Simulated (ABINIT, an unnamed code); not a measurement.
Two runs on CaAlSiH (P3m1).

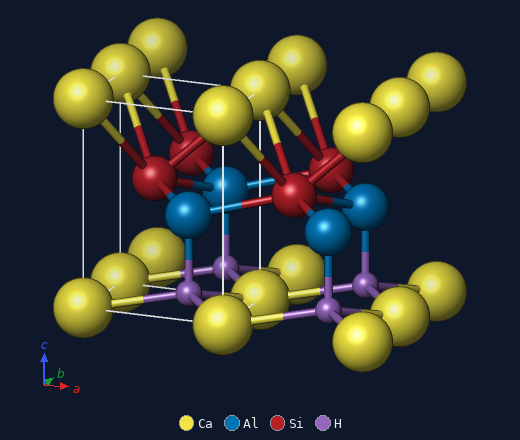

The structure (calcium yellow, aluminium blue, silicon red, hydrogen purple). Bonds to atoms that aren't drawn are left out. 2×2×1 cells are drawn. Some periodic images of atoms are drawn too.

```xyz
4
Lattice="4.1433 0.0000 0.0000 -2.0716 3.5882 0.0000 0.0000 0.0000 4.6982" Properties=species:S:1:pos:R:3 pbc="T T T"
Ca    0.0000    0.0000    4.6979
Al    2.0716    1.1961    2.1476
Si    0.0000    2.3921    2.6587
H     2.0716    1.1961    0.3936
```

The cell and positions are those that the Materials Project relaxed with its own functionals (PBE, PBE+U or r2SCAN), kept fixed.

The first (ABINIT, G0W0 on PBEsol, norm-conserving files, 3×3×4 mesh, 55 bands, screening to 114.3 eV, Godby-Needs plasmon pole) moved the gap on the mesh from 0.57 eV to 1.20 eV.

Question: What gap does the second give (ABINIT, G0W0 on PBEsol, norm-conserving files, 3×3×4 mesh, 55 bands, screening to 114.3 eV, contour deformation)?

1.19 eV, that is +0.00 eV from the first. These two treatments agree here; that need not hold for other pole counts or grids.

In the G0W0 run levels were corrected at 3 k points alone, so a gap called «on the mesh» is the least over those, and an edge elsewhere would be missed.

A denser mesh or path gives a starting gap of 0.29 eV: the GW mesh misses a band edge, so its gaps are not the fundamental one.

Wall times in the study that this comes from, which may hold more runs than are used here (ABINIT, PBEsol, CaAlSiH, 4 atoms, cutoff 32 Ha), all on 4 MPI ranks of Intel Xeon Platinum 8259CL at 2.50GHz (Skylake/Cascade Lake), shared host:

| run | k-mesh | bands | screening cutoff | frequencies | wall time |
| --- | --- | --- | --- | --- | --- |
| SCF | 6×6×4 | – | – | – | 26 s |
| states at fixed density | 3×3×4 | 130 | – | – | 2.5 min |
| screening | 3×3×4 | 55 | 4.2 Ha | plasmon pole | 17 s |
| G0W0 self-energy | 3×3×4 | 55 | 4.2 Ha | plasmon pole | 12 s |
| screening | 3×3×4 | 55 | 4.2 Ha | – | 28 s |
| G0W0 self-energy | 3×3×4 | 55 | 4.2 Ha | contour deformation | 8.2 s |

Each time is that of one step. Some steps read the files of earlier runs, which need not all be listed here.

[Paths, hosts, dates, memory and timing lines, banners, echoed tables and standing remarks are left out of the program output.]

[Logs are printed without paths, hosts, clocks, repeated set-up lines and the standing remarks that a program may print on its own settings, such as how far it seeks lower states.]

[Runs of the session that timed out or met a known fault of the program may be left out.]

[Hosts, paths, dates, database ids (printed as entryN), source tags and the programs' standing remarks are cut or masked in the printed files.]

[G0W0 gaps are taken among the corrected bands and points alone; a level outside them can change the order at an edge.]

[Where the unnamed code stands beside ABINIT at settings called matched, ABINIT's density can come from a denser mesh and the files from another edition; pairs whose starting gaps differed by over 0.03 eV were left out, so agreement reads better than it is.]
